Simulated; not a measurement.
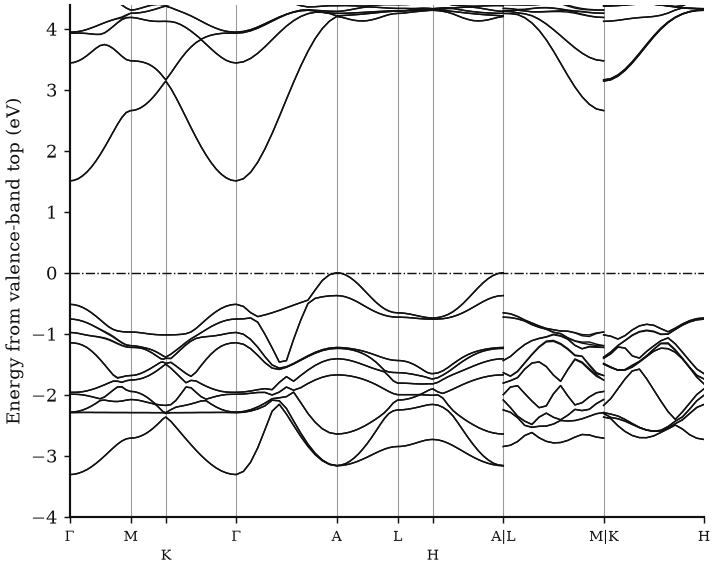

Band structure. Energies are counted from the top of the valence band.

What lattice type does the k path imply?

A hexagonal (primitive) lattice: the path Γ–M–K–Γ–A–L–H–A|L–M|K–H runs through the special points of its Brillouin zone.

Calculation on La$_{2}$O$_{3}$, space group P-62m, 5 atoms in the cell; a = 6.267 Å, c = 3.300 Å (hexagonal axes).

PBE, built-in PAW, spin-orbit coupling, no magnetisation, 4×4×6 k mesh, 420 eV cutoff, Fermi-Dirac smearing of 0.05 eV.

Metal, semiconductor or insulator, and what is the gap?

A semiconductor. The gap along this path is 1.51 eV and indirect, from the valence-band top at A to the conduction-band bottom at Γ; the smallest direct gap is 2.02 eV, at Γ.

How much do the top valence band and the lowest conduction band disperse along the path?

The top valence band spans 1.1 eV and the lowest conduction band 2.8 eV.

What are the direct gaps at A, K and M?

The direct gaps are 4.20 eV at A, 4.16 eV at K and 3.63 eV at M.

Semilocal functionals put the empty 4f levels of La too low. LDA, GGA and most meta-GGA functionals understate gaps. The usual form of La2O3 is the A type (P-3m1).

Time and hardware: the PBE band structure with spin-orbit coupling behind this (5 atoms in its input) took 95 s of wall time on 2 threads of Intel Xeon at 2.7 GHz, with a peak memory of 1 GiB. Command: `dft run input.yaml --threads 2 --pin off --max-ram 5632MiB --backend cpu --events-out ev --progress --plain --runs-dir out`. The host was shared, so the time is rough. The program was a development build.
